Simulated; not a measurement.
# S on the P site in P₄Ru: how the atoms around it move

S on the P site in P₄Ru, a crystal with space group P2₁/c: charge state +1, in a supercell of 40 atoms. The atoms were relaxed with PBEsol.

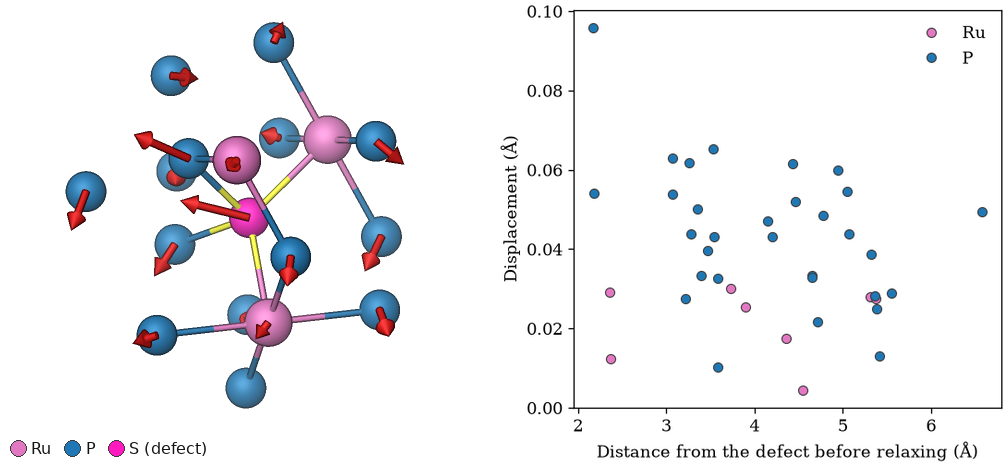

Left: the surroundings of the defect before relaxing, with arrows 15 times as long as the displacements. Right: how far each other atom moves.

The nearest neighbours of the S atom are two P and two Ru. Their distance from it grows from 2.27 to 2.29 Å on average. The largest displacement of another atom is 0.10 Å; beyond 4.6 Å, half the shortest distance between a defect and its periodic image, no atom moves by more than 0.06 Å.

Cost of the run (relaxation of atoms, PBEsol, P31Ru8S, 40 atoms, charge +1, k-mesh 1×1×1, cutoff 420 eV): 43 s of wall time on 2 threads of Arm Neoverse V2, shared host.
